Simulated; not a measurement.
# Supercells of I-4 (COD entry) Al2CdS4, size series (56 atoms): plane waves and support functions, part 2 of 2

Wanted: cost and convergence against size for I-4 (COD entry) Al2CdS4, size series (56 atoms).

Kohn-Sham DFT, RPBE, PAW (set soft_2), plane waves.

So far. Step 5 (Plane waves, 112 atoms): The energy lies 5.16 meV/atom above the dense-mesh reference. Step 6 (Support functions, 112 atoms): The energy lies 4.31 meV/atom above the dense-mesh reference, and 0.84 meV/atom below plane waves of the same size, an offset between the two bases that leaves the sampling error alike.

### Step 7. Scaling with size

Differences are against the typed cell on a 3×3×3 mesh, which samples like Γ on 1512 atoms (r.m.s. force component 1.19 eV/Å, gap 2.29 eV). Every repeated cell is solved at Γ, and forces are averaged over the copies of each atom. Hardware: 4 threads of Arm Neoverse V1, shared host.

```csv
atoms,repeats,basis,"Δ force, r.m.s. (meV/Å)",Δ energy (meV/atom),less plane waves of the same size (meV/atom),gap (eV),spread among copies (meV/Å),SCF cycles,time,host memory (GiB)
56,1×1×1,plane waves,24.3,18.1,-,-,-,8,7.1 s,1.2
56,1×1×1,support functions,24.3,17.2,-0.85,2.27,-,11,63 s,2.5
112,1×1×2,plane waves,7.30,5.16,-,-,0,7,27 s,3.4
112,1×1×2,support functions,7.41,4.31,-0.84,2.28,0,11,1.9 min,4.7
```

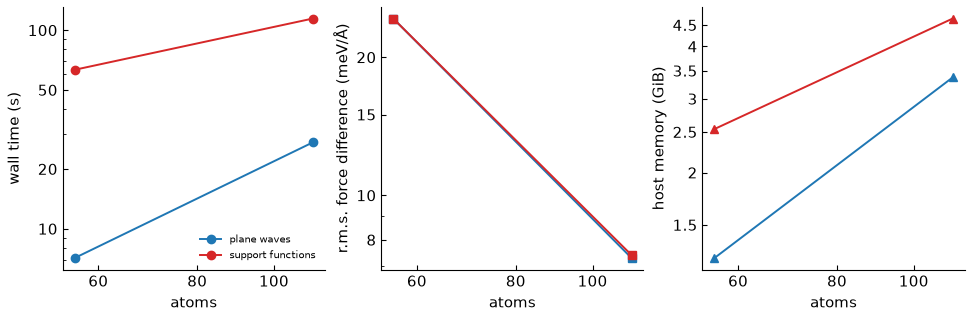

Time, error and memory against the number of atoms.

### Step 8. The reference in detail

With the settings judged, the reference run is read for its physics.

Length of the force by element:

```csv
element,coordination,atoms,mean length of the force (eV/Å),spread,least,most
Al,all,16,1.63,1.02,0.250,4.54
Cd,all,8,1.01,0.438,0.545,1.90
S,all,32,2.16,0.771,0.619,3.70
```

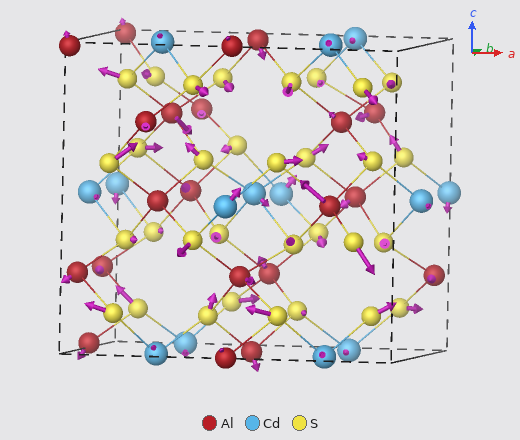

Forces as arrows; the longest in the cell is 4.55 eV/Å. Bonds to atoms that aren't drawn are left out. Some periodic images of atoms are drawn too.

Löwdin charges by element (they lack the spilled electrons, 0.062 e an atom on average):

```csv
element,coordination,atoms,mean charge (e),spread,least,most
Al,all,16,0.584,0.021,0.555,0.624
Cd,all,8,1.35,0.0148,1.33,1.38
S,all,32,-0.522,0.0292,-0.591,-0.469
```

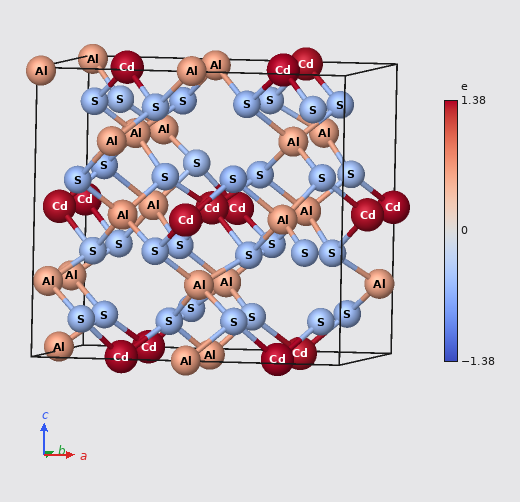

Atoms coloured by Löwdin charge. Bonds to atoms that aren't drawn are left out. Some periodic images of atoms are drawn too.

States in the cell by windows of 1 eV, zero at the Fermi level; the larger projections on atomic orbitals stand beside the total:

```csv
from (eV),to (eV),total,S p,Cd d,Al p,Al s,S s
-14,-13,40.6,0.4,1.4,5.3,2.5,30.0
-13,-12,17.6,0.1,0.7,2.3,0.3,13.8
-12,-11,1.9,0.0,0.1,0.2,0.0,1.6
-11,-10,0.0,0.0,0.0,0.0,0.0,0.0
-10,-9,10.5,0.8,9.2,0.1,0.2,0.2
-9,-8,69.5,3.3,63.7,0.7,0.5,1.2
-8,-7,0.0,0.0,0.0,0.0,0.0,0.0
-7,-6,18.6,10.8,0.5,1.0,4.8,0.6
-6,-5,21.4,13.0,0.6,1.6,2.8,1.1
-5,-4,31.6,22.8,0.6,5.2,0.7,0.9
-4,-3,44.2,35.4,0.9,5.1,0.6,1.0
-3,-2,48.0,41.8,1.1,2.7,0.3,0.9
-2,-1,28.2,25.7,0.6,0.8,0.1,0.4
-1,1,0.0,0.0,0.0,0.0,0.0,0.0
1,2,3.5,0.8,0.0,0.8,0.9,0.4
2,3,32.0,6.9,0.1,8.8,7.3,2.7
3,4,36.0,7.1,0.1,12.0,4.4,2.2
```

Between -26 and -14 eV lie 4 more states.

The stored curve holds about 336 of the 400 electrons; the rest, give or take the few that broadening carries across the Fermi level, lie in deeper levels below its range.

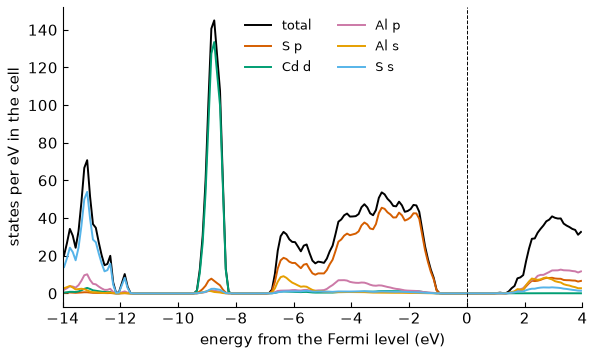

Total and projected density of states, with the broadening of the input.

The levels nearest the highest filled one (over half full), pooled over k-points and spins:

```csv
level less the highest filled one (eV),occupation
-0.0624,2
-0.0315,2
-0.0294,2
-0.0254,2
-0.0103,2
0,2
2.29,0
2.67,0
2.69,0
2.70,0
2.77,0
2.84,0
```

Mean Löwdin charges: Al +0.58, Cd +1.35, S -0.52 e (they miss 0.87 % of the electrons, so they add up to more than the cell's charge).

### Step 9. Results

```
free energy per atom                             : -1853.0667 eV/atom
density                                          : 3.063 g/cm³
pressure                                         : 2.595 GPa
r.m.s. force component                           : 1.189 eV/Å
gap (highest filled to lowest empty level) : 2.286 eV
wall time of the 5 DFT runs                      : 8.8 min
```

**Reading.** Repeating the cell at Γ samples more k-points: in plane waves the energy difference from the dense mesh goes from 18.1 meV/atom at 56 atoms to 5.16 at 112, and the force difference from 24 to 7.3 meV/Å. At equal size the support functions lie 0.84 to 0.85 meV/atom below plane waves, likely because their grid holds more waves than 420 eV; no run tests this. At the largest size the support functions' forces differ from the reference by 0.62 % of the r.m.s. force, which holds the difference of sampling between the two as well as that of the basis. In some support-function runs the search for missed states was left out or partial.

Between filled and empty levels lie 2.29 eV (on the run's k-points); a semilocal functional tends to put such gaps too low.

What to keep in mind: The geometry starts from published positions, was displaced at random and isn't relaxed at this level: its force components are 1.2 eV/Å r.m.s. The pressure of 2.6 GPa belongs to a cell and atoms that aren't relaxed at this level.

[Logs are printed without paths, hosts, clocks, repeated set-up lines and the standing remarks that a program may print on its own settings, such as how far it seeks lower states.]

[Hosts, paths, dates, database ids (printed as entryN), source tags and the programs' standing remarks are cut or masked in the printed files.]
